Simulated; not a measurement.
# CoSi2 (Fm-3m) under biaxial strain in the (001) plane, part 2 of 2

Wanted: the shifts of the zone-centre modes of CoSi2 (Fm-3m) with strain.

DFT PBEsol, scalar-relativistic, plane waves, PAW; PAW set soft_1.

So far. Step 3 (Tight relaxation): The forces vanish by symmetry and the pressure is 0.000 GPa, within the tolerances set. The cell now holds 12.49 Å³/atom.

The database entry behind the starting cell differs from later determinations by our own check (0.1 to 0.3 % short, probably kX units), so it need not match the best structure at ambient conditions.

## 4. Modes at rest

The force constants come from the linear response of the density to a displacement.

The modes at rest are the reference of the series.

File input.yaml:

```yaml
crystal:
  lattice:
    - [0.0, 2.6562750239, 2.6562750239]
    - [2.6562750239, 0.0, 2.6562750239]
    - [2.6562750239, 2.6562750239, 0.0]
  atoms:
    - { symbol: Si, position: [0.25, 0.25, 0.25] }
    - { symbol: Si, position: [0.75, 0.75, 0.75] }
    - { symbol: Co, position: [0.0, 0.0, 0.0] }
kpoints:
  mp_grid: { grid: [16, 16, 16] }
hamiltonian:
  xc: pbesol
  pseudopotentials: { kind: paw, paw: { folder: soft_1 }, xc_functional: pbe }
scf:
  occupations: { method: methfessel_paxton, width: 0.2 }
output:
  eigenvalues: true
phonons:
  method: dfpt
```

The run is started by

```console
$ dft run input.yaml --threads 4 --pin off --max-ram 10240MiB --backend cpu --events-out ev --progress --plain --runs-dir out
```

Numbers of over 12 decimals in the logs are rounded to 6 here.

Log:

```text
zone centre: on kpoints.mp_grid the ground state, and the responses unless they are solved on pairs of k-points, stand on 349 of the mesh's 4096 k-points, reduced under 8 symmetry operations, with k and −k counted as one. Each operation leaves every solved displacement unchanged or reverses it
[...]
Crystal: 3 atoms, lattice volume = 37.484 Å³
Basis set: ecut = 420 eV, 725 PW (Γ), exchange–correlation on 54×54×54 points (8 copies of the dense FFT grid, shifted against one another)
Bands: 17, of which v1, the nominal top of the filled ones, is band 13 counted from 1 (12 counted from 0)
Symmetry: 48 space group operations
k-points: 349 of 4096 (irreducible under 8 space group operations, time reversal used)
[...]
SCF iter   1: F=—  HF=-6338.951559 eV  |F-HF|=—  |Δ(HF+E_count)|=         —  Δρ=1.38e-1  dr2=7.97e0  ethr=3.10e-3  ⟨swp⟩=5.1  Hψ=30141  notcnv=0
[...]
SCF iter  10: F=-6337.721802 eV  HF=-6337.721802 eV  |F-HF|=2.73e-12  |Δ(HF+E_count)|=  9.82e-11  S|Δr|=    0.00e0  Δρ=1.84e-7  dr2=6.20e-12  ethr=1.00e-12  ⟨swp⟩=5.8  Hψ=32306  notcnv=0
SCF 1 converged in 10 iterations: F = -6337.721802 eV  dr2 = 6.20e-12
[...]
DFPT response loops at Γ: preconditioner auto → Kerker (q_TF=auto, 2.550 Å⁻¹) (partly filled bands, converged f_vac=0.000); β = 1.00, the filter's whole step (`scf.mixing.beta` (0.50) is not read by the response loops under this deck's `scf.mixing.preconditioner`; to damp them name `kerker` or `kerker_dos`, under which they read `scf.mixing.beta`, and type it under 1.00, their step now; both keys bind the ground state too); Broyden in place of MSR1
SCF converged after 10 iterations
[...]
Free energy (F): -6337.721802 eV
[...]
Internal energy: -6337.722592 eV  (E = F + TS)
E sigma→0 (E₀):  -6337.721999 eV
Entropy (-TS):   0.000790 eV (0.263 meV/atom)
Fermi energy:    13.149055 eV
[...]
--- Band table (eV; the first three rows and the last of 349) ---
  k-point 0: bands = [... 9 lower, 11.1818, 14.1845, 16.5918, 16.5918, 16.5918, 16.7103, 16.7103, 16.7103]
  k-point 1: bands = [... 9 lower, 11.1625, 14.2303, 15.5222, 16.0738, 16.0738, 17.2576, 17.2576, 17.8328]
  k-point 2: bands = [... 9 lower, 11.1135, 13.9190, 15.0012, 15.5197, 15.5197, 17.7116, 17.7116, 18.4571]
  k-point 348: bands = [... 9 lower, 10.7892, 11.1326, 11.6582, 12.4727, 16.9269, 16.9269, 18.9635, 19.8477]
--- Phonons (Γ-DFPT): 2 representative perturbations + reference, on 349 of 4096 k-points (Σ response iterations 6) ---
  k mesh reduced under 8 symmetry operations, with k and −k counted as one. Each operation leaves every solved displacement unchanged or reverses it
  ASR residual: 2.900e-5 → 0.000e0 eV/Å²; symmetrization residual: 4.903e-7 eV/Å²
  ASR residual per site (eV/Å²): 2.90e-5 2.90e-5 3.29e-6
  Γ frequencies (cm⁻¹): 0.00 0.00 0.00 342.06 342.06 342.06 343.22 343.22 343.22
  non-analytic LO–TO correction: not included (Born effective charges unavailable; polar crystals: no LO–TO splitting at Γ)
```

It took 59 s on 4 threads of Intel Xeon at 2.50GHz (Skylake/Cascade Lake), shared host; peak memory 0.93 GiB; 2.2 min of CPU time.

This step gave:

```
sum-rule residual before enforcement                    : 2.90e-5 eV/Å²
point group                                             : m-3m
highest optical mode at the zone centre (no LO-TO term) : 343.2 cm⁻¹
lowest optical zone-centre mode                         : 342.1 cm⁻¹
```

Patterns of degenerate modes are one choice out of their space. The modes at Γ (shares of kinetic energy by element, %):

```tsv
mode	frequency (cm⁻¹)	symmetry	Si %	Co %
1	0.0	acoustic	49	51
2	0.0	acoustic	49	51
3	0.0	acoustic	49	51
4	342.1	T2g	100	0
5	342.1	T2g	100	0
6	342.1	T2g	100	0
7	343.2	T1u	51	49
8	343.2	T1u	51	49
9	343.2	T1u	51	49
```

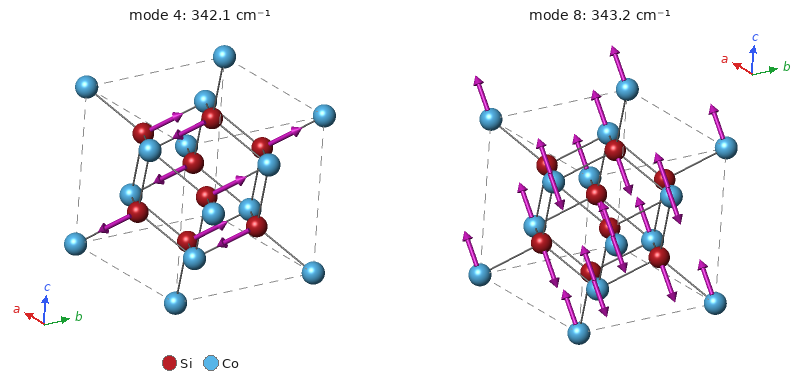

Displacement patterns of modes 4 and 8 at Γ; arrows are exaggerated. Some periodic images of atoms are drawn too.

Before it was imposed, the acoustic sum rule was missed by 2.9e-5 eV/Å². Small misses are needed for a sound result but don't prove that mesh and cutoff are converged. The lowest optical mode is real, 342 cm⁻¹.

## 5. Relaxation of a member: biaxial strain of +4 % in the (001) plane

The cell takes a biaxial strain of +4 % in the (001) plane. The strained lengths are held, while the rest of the cell and the atoms relax.

input.yaml, the sections that differ from step 4:

```yaml
crystal:
  lattice:
    - [0.0, 2.7625260247, 2.5712742758]
    - [2.7625260247, 0.0, 2.5712742758]
    - [2.7625260247, 2.7625260247, 0.0]
  atoms:
    - { symbol: Si, position: [0.25, 0.25, 0.25] }
    - { symbol: Si, position: [0.75, 0.75, 0.75] }
    - { symbol: Co, position: [0.0, 0.0, 0.0] }
  conventional_axes: [[-1, 1, 1], [1, -1, 1], [1, 1, -1]]
output:
  forces: true
  stress: true
  eigenvalues: true
relax:
  adjacent_minimum: "off"
  f_tol: 0.001
  max_steps: 60
  cell: { stress_tol: 0.01, fix: [a, b, gamma] }
# kpoints, hamiltonian, scf: as in step 4
# phonons: removed
```

Log:

```text
[...]
Crystal: 3 atoms, lattice volume = 39.246 Å³
Basis set: ecut = 420 eV, 789 PW (Γ), exchange–correlation on 54×54×54 points (8 copies of the dense FFT grid, shifted against one another)
Bands: 17, of which v1, the nominal top of the filled ones, is band 13 counted from 1 (12 counted from 0)
Symmetry: 16 space group operations
[...]
k-points: 349 of 4096
[...]
k-point 348: bands = [... 9 lower, 10.6974, 10.6974, 10.8482, 11.2154, 13.7416, 15.1597, 21.2898, 21.8485]
--- Relaxed structure (4 steps of the walk, 4 accepted, 1 SCFs on fresh bases) ---
[...]
cell:  # Å, volume = 38.8936 Å³
    - [0.0, 2.7625260247, 2.548211]
    - [2.7625260247, 0, 2.548211]
    - [2.7625260247, 2.7625260247, 0]
  atoms:
    - { symbol: Si, position: [0.25, 0.25, 0.25] }
    - { symbol: Si, position: [0.75, 0.75, 0.75] }
    - { symbol: Co, position: [0, 0, 0] }
[key lines of the parts left out:]
SCF converged after 7 iterations
Free energy (F): -6337.636091 eV
Fermi energy:    12.541714 eV
P = ⅓ Tr σ = -6.1379 GPa (-61.379 kbar)
```

Run time: 49 s. Hardware: 4 threads; peak memory 0.55 GiB.

Relaxation path:

```tsv
step	energy less that of the first step (eV)	largest force component (eV/Å)	pressure (GPa)	volume (Å³)
1	0.0000	0.0000	-7.70	39.25
2	-0.0023	0.0000	-6.84	39.05
3	-0.0029	0.0000	-6.11	38.89
4	-0.0029	0.0000	-6.14	38.89
5*	-0.0028	0.0000	-6.14	38.89
```

Relaxation steps marked * repeat the geometry before them on a plane-wave basis chosen anew for their cell, so energy and pressure can jump there.

Forces are held to the 16 operations that the run works with; a distortion that breaks them can't arise in this run.

```tsv
conventional cell, symmetrised	before	after	change
a (Å)	3.907	3.907	-0.0 %
b (Å)	3.907	3.907	-0.0 %
c (Å)	5.143	5.096	-0.9 %
volume (Å³/atom)	13.08	12.96	-0.9 %
```

The relaxed structure:

```
Si Co
1.0
     0.00000    2.76253    2.54821
     2.76253    0.00000    2.54821
     2.76253    2.76253    0.00000
Si Co
2 1
Direct
  0.25000 0.25000 0.25000
  0.75000 0.75000 0.75000
  0.00000 0.00000 0.00000
```

Numbers from this step:

```
pressure        : -6.138 GPa
volume per atom : 12.96 Å³
```

The forces vanish by symmetry.

## 6. Zone-centre modes of the member: biaxial strain of +4 % in the (001) plane

The zone-centre modes follow for biaxial strain of +4 % in the (001) plane.

input.yaml, the sections that differ from step 5:

```yaml
crystal:
  lattice:
    - [0.0, 2.7625260247, 2.5482110037]
    - [2.7625260247, 0.0, 2.5482110037]
    - [2.7625260247, 2.7625260247, 0.0]
  atoms:
    - { symbol: Si, position: [0.25, 0.25, 0.25] }
    - { symbol: Si, position: [0.75, 0.75, 0.75] }
    - { symbol: Co, position: [0.0, 0.0, 0.0] }
output:
  eigenvalues: true
phonons:
  method: dfpt
# kpoints, hamiltonian, scf: as in step 5
# relax: removed
```

Log:

```text
[...]
Crystal: 3 atoms, lattice volume = 38.894 Å³
Basis set: ecut = 420 eV, 789 PW (Γ), exchange–correlation on 54×54×54 points (8 copies of the dense FFT grid, shifted against one another)
Bands: 17, of which v1, the nominal top of the filled ones, is band 13 counted from 1 (12 counted from 0)
Symmetry: 16 space group operations
k-points: 621 of 4096 (irreducible under 4 space group operations, time reversal used)
[...]
SCF iter   1: F=—  HF=-6338.889193 eV  |F-HF|=—  |Δ(HF+E_count)|=         —  Δρ=1.41e-1  dr2=8.55e0  ethr=3.10e-3  ⟨swp⟩=5.2  Hψ=53721  notcnv=0
[...]
SCF iter  12: F=-6337.636091 eV  HF=-6337.636091 eV  |F-HF|=1.82e-12  |Δ(HF+E_count)|=    0.00e0  S|Δr|=    0.00e0  Δρ=9.64e-8  dr2=2.45e-12  ethr=1.00e-12  ⟨swp⟩=5.8  Hψ=43662  notcnv=0
SCF 1 converged in 12 iterations: F = -6337.636091 eV  dr2 = 2.45e-12
[...]
SCF converged after 12 iterations
[...]
Free energy (F): -6337.636091 eV
[...]
Internal energy: -6337.636829 eV  (E = F + TS)
E sigma→0 (E₀):  -6337.636275 eV
Entropy (-TS):   0.000738 eV (0.246 meV/atom)
Fermi energy:    12.541714 eV
[...]
--- Band table (eV; the first three rows and the last of 621) ---
  k-point 0: bands = [... 9 lower, 10.8725, 13.2706, 15.2485, 15.6682, 15.6682, 16.3109, 16.3109, 16.5310]
  k-point 1: bands = [... 9 lower, 10.8535, 13.3301, 14.6237, 15.3014, 15.5128, 16.3176, 16.6210, 17.1868]
  k-point 2: bands = [... 9 lower, 10.8039, 13.1324, 14.1658, 14.7351, 14.9485, 16.5208, 16.6395, 17.3684]
  k-point 620: bands = [... 9 lower, 10.6974, 10.6974, 10.8482, 11.2154, 13.7415, 15.1597, 21.2898, 21.8485]
[...]
ASR residual: 2.934e-5 → 0.000e0 eV/Å²; symmetrization residual: 1.486e-6 eV/Å²
  ASR residual per site (eV/Å²): 8.44e-6 8.44e-6 2.93e-5
  Γ frequencies (cm⁻¹): 0.00 0.00 0.00 285.65 285.65 315.11 315.11 320.60 390.29
[...]
```

Wall time 2.4 min (4 threads); peak memory 1.4 GiB.

Numbers from this step:

- sum-rule residual before enforcement: 2.93e-5 eV/Å²
- point group: 4/mmm
- highest optical mode at the zone centre (no LO-TO term): 390.3 cm⁻¹
- lowest optical zone-centre mode: 285.6 cm⁻¹

Patterns of degenerate modes are one choice out of their space. Modes at Γ, with each element's share of the kinetic energy:

```tsv
mode	frequency (cm⁻¹)	symmetry	Si %	Co %
1	0.0	acoustic	49	51
2	0.0	acoustic	49	51
3	0.0	acoustic	49	51
4	285.6	Eg	100	0
5	285.6	Eg	100	0
6	315.1	Eu	51	49
7	315.1	Eu	51	49
8	320.6	A2u	51	49
9	390.3	B1g	100	0
```

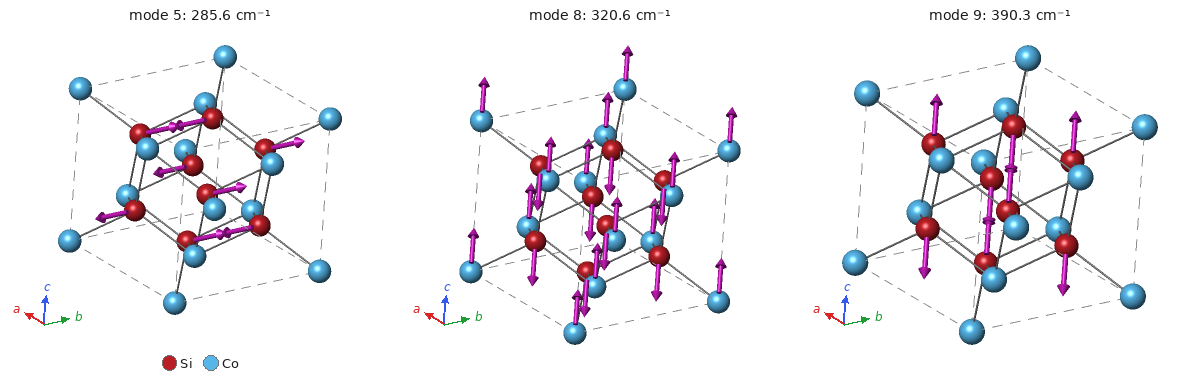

Displacement patterns of modes 5, 8 and 9 at Γ; arrows are exaggerated. Some periodic images of atoms are drawn too.

The lowest optical mode is real, 286 cm⁻¹, and the highest lies at 390.3 cm⁻¹.

Between step 4 and this run (strain 4 %) the value for the highest optical mode at the zone centre (no LO-TO term) moves from 343 cm⁻¹ to 390 cm⁻¹ (+14 %).

## 7. A member of the series: biaxial strain of -4 % in the (001) plane

The cell takes a biaxial strain of -4 % in the (001) plane. The strained lengths are held, while the rest of the cell and the atoms relax.

input.yaml, the sections that differ from step 6:

```yaml
crystal:
  lattice:
    - [0.0, 2.550024023, 2.7648387292]
    - [2.550024023, 0.0, 2.7648387292]
    - [2.550024023, 2.550024023, 0.0]
  atoms:
    - { symbol: Si, position: [0.25, 0.25, 0.25] }
    - { symbol: Si, position: [0.75, 0.75, 0.75] }
    - { symbol: Co, position: [0.0, 0.0, 0.0] }
  conventional_axes: [[-1, 1, 1], [1, -1, 1], [1, 1, -1]]
output:
  forces: true
  stress: true
  eigenvalues: true
relax:
  adjacent_minimum: "off"
  f_tol: 0.001
  max_steps: 60
  cell: { stress_tol: 0.01, fix: [a, b, gamma] }
# kpoints, hamiltonian, scf: as in step 6
# phonons: removed
```

Log:

```text
[...]
Crystal: 3 atoms, lattice volume = 35.957 Å³
Basis set: ecut = 420 eV, 717 PW (Γ), exchange–correlation on 54×54×50 points (8 copies of the dense FFT grid, shifted against one another)
Bands: 17, of which v1, the nominal top of the filled ones, is band 13 counted from 1 (12 counted from 0)
Symmetry: 16 space group operations
[...]
k-points: 349 of 4096
[...]
--- Relaxed structure (4 steps of the walk, 4 accepted, 1 SCFs on fresh bases) ---
[...]
cell:  # Å, volume = 36.4710 Å³
    - [0.0, 2.550024023, 2.804328]
    - [2.550024023, 0.0, 2.804328]
    - [2.550024023, 2.550024023, 0.0]
  atoms:
    - { symbol: Si, position: [0.250000, 0.250000, 0.25] }
    - { symbol: Si, position: [0.750000, 0.750000, 0.750000] }
    - { symbol: Co, position: [0, 0, 0] }
[key lines of the parts left out:]
SCF converged after 7 iterations
Free energy (F): -6337.635597 eV
Fermi energy:    13.627939 eV
P = ⅓ Tr σ = 6.2241 GPa (62.241 kbar)
```

Elapsed: 55 s, on 4 threads; peak memory 0.54 GiB; 2.1 min of CPU time.

Step by step:

```tsv
step	energy less that of the first step (eV)	largest force component (eV/Å)	pressure (GPa)	volume (Å³)
1	0.0000	0.0000	9.30	35.96
2	-0.0042	0.0000	7.87	36.19
3	-0.0058	0.0000	6.29	36.46
4	-0.0058	0.0000	6.22	36.47
5*	-0.0060	0.0000	6.22	36.47
```

Relaxation steps marked * repeat the geometry before them on a plane-wave basis chosen anew for their cell, so energy and pressure can jump there.

Forces are held to the 16 operations that the run works with; a distortion that breaks them can't arise in this run.

```tsv
conventional cell, symmetrised	before	after	change
a (Å)	3.606	3.606	+0.0 %
b (Å)	3.606	3.606	+0.0 %
c (Å)	5.530	5.609	+1.4 %
volume (Å³/atom)	11.99	12.16	+1.4 %
```

The relaxed structure:

```cif
data_structure
_symmetry_space_group_name_H-M 'P 1'
_symmetry_Int_Tables_number 1
_cell_length_a 3.7904
_cell_length_b 3.7904
_cell_length_c 3.6063
_cell_angle_alpha 61.594
_cell_angle_beta 61.594
_cell_angle_gamma 56.812
_cell_volume 36.47
loop_
_atom_site_label
_atom_site_type_symbol
_atom_site_fract_x
_atom_site_fract_y
_atom_site_fract_z
_atom_site_occupancy
Si1 Si 0.25000 0.25000 0.25000 1
Si2 Si 0.75000 0.75000 0.75000 1
Co3 Co 0.00000 0.00000 0.00000 1
```

This step gave:

| Quantity | Value |
| --- | --- |
| pressure | 6.224 GPa |
| volume per atom | 12.16 Å³ |

The forces vanish by symmetry.

## 8. Zone-centre modes of the member: biaxial strain of -4 % in the (001) plane

The zone-centre modes follow for biaxial strain of -4 % in the (001) plane.

input.yaml, the sections that differ from step 7:

```yaml
crystal:
  lattice:
    - [0.0, 2.550024023, 2.8043281626]
    - [2.550024023, 0.0, 2.8043281626]
    - [2.550024023, 2.550024023, 0.0]
  atoms:
    - { symbol: Si, position: [0.25, 0.25, 0.25] }
    - { symbol: Si, position: [0.75, 0.75, 0.75] }
    - { symbol: Co, position: [0.0, 0.0, 0.0] }
output:
  eigenvalues: true
phonons:
  method: dfpt
# kpoints, hamiltonian, scf: as in step 7
# relax: removed
```

Log:

```text
[...]
Crystal: 3 atoms, lattice volume = 36.471 Å³
Basis set: ecut = 420 eV, 717 PW (Γ), exchange–correlation on 54×54×54 points (8 copies of the dense FFT grid, shifted against one another)
Bands: 17, of which v1, the nominal top of the filled ones, is band 13 counted from 1 (12 counted from 0)
Symmetry: 16 space group operations
k-points: 621 of 4096 (irreducible under 4 space group operations, time reversal used)
[...]
k-point 2: bands = [... 9 lower, 11.7092, 14.2958, 15.5774, 15.9857, 16.0406, 17.1627, 18.3450, 18.5780]
  k-point 620: bands = [... 9 lower, 11.2700, 11.4248, 11.4248, 12.2676, 15.9332, 16.8020, 22.1649, 23.7156]
[...]
ASR residual: 1.572e-5 → 0.000e0 eV/Å²; symmetrization residual: 2.633e-7 eV/Å²
  ASR residual per site (eV/Å²): 6.13e-6 6.13e-6 1.57e-5
  Γ frequencies (cm⁻¹): 0.00 0.00 0.00 311.12 357.75 359.26 359.26 390.15 390.15
[...]
[key lines of the parts left out:]
SCF converged after 12 iterations
Free energy (F): -6337.635597 eV
Fermi energy:    13.627938 eV
```

It took 2.4 min on 4 threads; peak memory 1.4 GiB; 5.6 min of CPU time.

This step gave:

| Item | Value |
| --- | --- |
| sum-rule residual before enforcement | 1.57e-5 eV/Å² |
| highest optical mode at the zone centre (no LO-TO term) | 390.1 cm⁻¹ |
| lowest optical zone-centre mode | 311.1 cm⁻¹ |

Patterns of degenerate modes are one choice out of their space. Modes at Γ, with each element's share of the kinetic energy:

```tsv
mode	frequency (cm⁻¹)	symmetry	Si %	Co %
1	0.0	acoustic	49	51
2	0.0	acoustic	49	51
3	0.0	acoustic	49	51
4	311.1	B1g	100	0
5	357.8	A2u	51	49
6	359.3	Eu	51	49
7	359.3	Eu	51	49
8	390.1	Eg	100	0
9	390.1	Eg	100	0
```

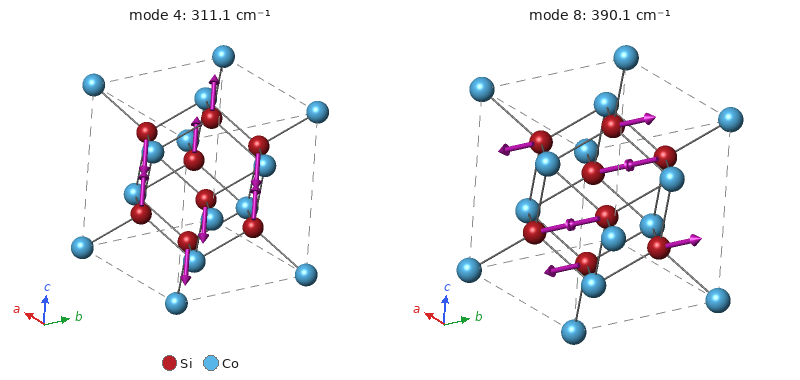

Displacement patterns of modes 4 and 8 at Γ; arrows are exaggerated. Some periodic images of atoms are drawn too.

The lowest optical mode is real, 311 cm⁻¹, and the highest lies at 390.1 cm⁻¹.

For the highest optical mode at the zone centre (no LO-TO term), step 4 gave 343 cm⁻¹; this run, with strain -4 %, gives 390 cm⁻¹ (+14 %).

## 9. All members side by side

The members are set side by side, also those not shown above.

Stress is positive in compression; energies are extrapolated to zero smearing, and E0 is that at rest; the edges not held and the atoms are relaxed in each cell; all runs use 16×16×16 k points and Methfessel-Paxton smearing of 0.2 eV. State of the crystal along the series:

```tsv
strain (%)	in-plane stress (GPa)	free strain along [001] (%)	E - E0 (meV/atom)
-4	9.335	5.574	28.79
-3	6.852	4.087	16.03
-2	4.514	2.647	7.102
-1	2.263	1.273	1.778
0	9.37e-5	0	0
1	-2.282	-1.17	1.778
2	-4.581	-2.239	7.118
3	-6.902	-3.2	16.05
4	-9.207	-4.068	28.57
```

Optical modes are counted from below at rest and tracked from member to member by their patterns, and modes that stay within 0.3 cm⁻¹ of each other stand once; labels, where given, are those at rest, then, where named, those of the strained cell; the edges not held and the atoms are relaxed in each cell; all runs use 16×16×16 k points and Methfessel-Paxton smearing of 0.2 eV. Optical modes along the series:

```tsv
strain (%)	optical mode 1 T2g to Eg pair part (cm⁻¹)	optical mode 2 T2g single part (cm⁻¹)	optical mode 3 T1u to Eu pair part (cm⁻¹)	optical mode 4 T1u to A2u single part (cm⁻¹)
-4	390.1	311.1	359.3	357.8
-3	380.1	316.1	356.4	355
-2	369.1	320.4	352.7	351.7
-1	356.5	328.8	348.4	347.8
0	342.1	342.1	343.2	343.2
1	326.7	356	337.3	338.3
2	312.1	368	330.7	333
3	298.6	379	323.3	327
4	285.6	390.3	315.1	320.6
```

Value and slope at zero strain of a cubic (a lower polynomial where under five rows exist) through the rows within 2 % of rest. Slopes at rest:

```tsv
mode	frequency (cm⁻¹)	shift per percent of strain (cm⁻¹)	shift per GPa of compressive stress (cm⁻¹)
optical mode 1 T2g to Eg pair part	342	-15.12	6.65
optical mode 2 T2g single part	341.9	14.17	-6.24
optical mode 3 T1u to Eu pair part	343.2	-5.52	2.43
optical mode 4 T1u to A2u single part	343.2	-4.74	2.09
```

## 10. What came out

* members: 9
* highest optical mode at the zone centre (no LO-TO term), at rest: 343.2 cm⁻¹
* biaxial modulus in the (001) plane: 227 GPa
* optical mode 1 T2g to Eg pair part, shift per percent: -15.12 cm⁻¹
* optical mode 2 T2g single part, shift per percent: 14.17 cm⁻¹
* optical mode 3 T1u to Eu pair part, shift per percent: -5.52 cm⁻¹
* optical mode 4 T1u to A2u single part, shift per percent: -4.74 cm⁻¹

What this shows: The stress changes by 2.27 GPa for each percent, a biaxial modulus of 227 GPa in the (001) plane. For each percent the free edge responds with -1.22 %. The strain lowers the symmetry: the level at 343.2 cm⁻¹ splits, into 359.3 and 357.8 cm⁻¹ at -4 %. Within 2 % of rest optical mode 2 T2g single part bends away from a straight line, so a single slope holds only near rest. The fastest shift in the table of slopes is -15.1 cm⁻¹ for each percent (optical mode 1 T2g to Eg pair part), or 6.7 cm⁻¹ for each GPa of compressive stress. For small strain, the measured shift of a line that Raman or infrared light can see, divided by its slope, estimates the stress, if the state of stress is of this kind. These are harmonic frequencies at zero temperature: anharmonic shifts, linewidths and thermal expansion are left out. With no gap, or one that is small against the smearing, the frequencies hang on the k mesh and the smearing, most of all near Kohn anomalies. The runs are without spin polarisation, although the cell has an odd electron count. The PAW files were made for PBE; the program adapts parts of them to the functional of the run, but their partial waves stay those of PBE, an approximation that was not tested in this session. Only the zone centre was solved, so an instability at another wavevector cannot show here.

[Logs are printed without paths, hosts, clocks, repeated set-up lines and the standing remarks that a program may print on its own settings, such as how far it seeks lower states.]

[Hosts, paths, dates, database ids (printed as entryN), source tags and the programs' standing remarks are cut or masked in the printed files.]
